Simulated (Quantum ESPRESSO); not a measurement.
# How the atoms sit in Cu₂O

Cuprite (Cu₂O) (space group Pn3̄m, No. 224), a = 4.192 Å. Cell and atoms were relaxed with PBEsol with D3(BJ) dispersion in Quantum ESPRESSO.

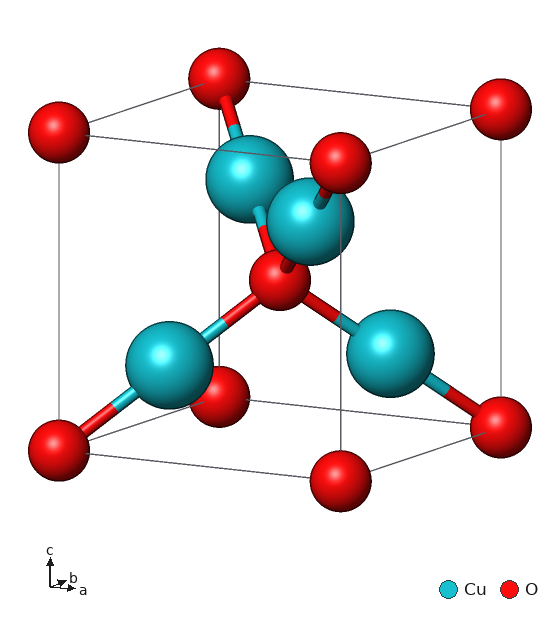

Thin lines mark the conventional cell.

## Read from the plot

1. By how many O atoms is Cu surrounded, and in which shape?
2. And seen from O: to which atoms is it bound?
3. Which formula do these two numbers give?

## Answers

1. Two O, in a straight line, 1.81 Å away.
2. To four Cu.
3. Each Cu has 2 bonds to O and each O has 4 to Cu, so there are 2/4 O for each Cu: Cu₂O.

Run time: 1.7 min on 4 MPI ranks of Arm Neoverse V2, shared host (Quantum ESPRESSO's pw.x, cell relaxation, PBEsol+D3(BJ), Cu2O, 6 atoms, k-mesh 6×6×6, cutoff 612.3 eV).

[This study's Quantum ESPRESSO runs used version 7.5.]
